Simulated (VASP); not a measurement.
# Counting the atoms in a cell of MnSe

MnSe in the cubic space group Fm3̄m; a = 5.292 Å. Cell and atoms were relaxed with vdW-DF in VASP.

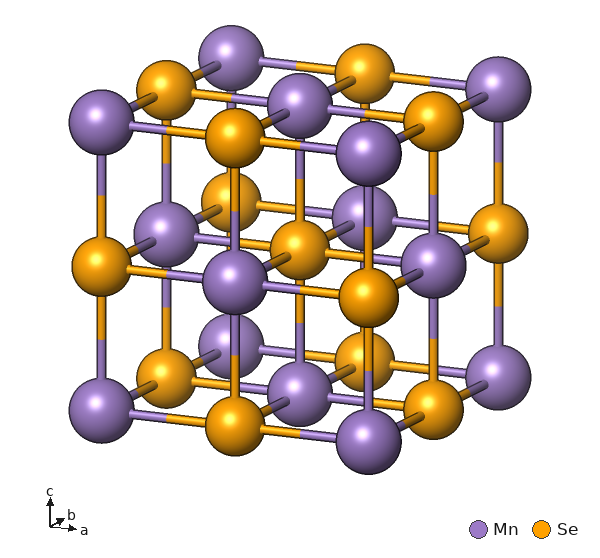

The picture shows more atoms than one cell owns: a corner is shared by eight cells, an edge by four and a face by two. That gives:

| element | place | drawn | share of each | atoms |
| --- | --- | --- | --- | --- |
| Mn | at a corner | 8 | 1/8 | 1 |
| Mn | on a face | 6 | 1/2 | 3 |
| Se | on an edge | 12 | 1/4 | 3 |
| Se | inside | 1 | 1 | 1 |

So the cell holds 4 Mn and 4 Se, which is four formula units of MnSe.

Its volume is 148.24 Å³ and the atoms in it weigh 535.64 u, so the density is 535.64 × 1.6605 / 148.24 = 6.00 g/cm³.

The relaxed cell's volume is 7.9 % smaller than the measured one.

The run (VASP, cell relaxation, vdW-DF-cx, spin-polarised, MnSe, 2 atoms, k-mesh 7×7×7, cutoff 520 eV) took 2.3 min on 2 MPI ranks of Intel Xeon Platinum 8488C (Sapphire Rapids), shared host.
